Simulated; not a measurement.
```
CELL_PARAMETERS angstrom
-2.57250 -4.45570 0.00000
-5.14499 0.00000 0.00000
-2.57250 -1.48523 -4.61951
ATOMIC_POSITIONS crystal
Li 0.29923 0.37273 0.00971
Li 0.64755 0.57405 0.14996
Nb 0.15364 0.15118 0.56466
Nb 0.84851 0.85097 0.42889
O 0.22056 0.94326 0.25804
O 0.94178 0.55712 0.25524
O 0.55689 0.24577 0.26073
O 0.81414 0.02503 0.73135
O 0.02651 0.45051 0.73415
O 0.45074 0.78892 0.72867
```

Space group P1; a point of a scan over the structure, not its minimum; not relaxed (largest force 1.9 eV/Å); computed pressure about 3 GPa in this cell; PAW files of the earlier set (soft_1).

Level of theory: DFT LDA, scalar-relativistic, plane waves, PAW.

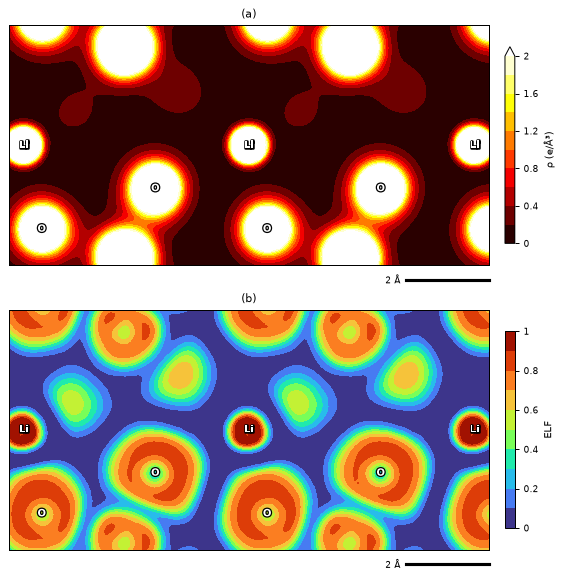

LiNbO₃. (a) valence charge density (pseudo); (b) electron localisation function on the (110) plane of the conventional cell.

The density is the valence pseudo-density of a PAW calculation; it isn't the true density close to the nuclei.

Q: Describe what can be read from this map.

A: The plane passes through Li and O nuclei. Atoms just off the plane (Nb, 0.3 Å away) can leave unmarked features too. Between the atoms the lowest density in this plane is 0.04 e/Å³. The features right at Li lie inside the PAW spheres, where the map follows smoothed inner orbitals and isn't to be read closely.

Q: Does the calculation give a band gap?

A: It is gapped, with a Kohn–Sham gap of 3.5 eV on the k-point mesh (the band edges may lie off the mesh, which would make the gap smaller).

Time and hardware: the LDA single point behind this (10 atoms in its input) took 22 s of wall time on 4 threads of Arm Neoverse V1, with a peak memory of 0.79 GiB. The command was `dft run input.yaml --threads 4 --pin off --max-ram 8192MiB --backend cpu --events-out ev --progress --plain --runs-dir out`. The host was shared, and the program was a development build.
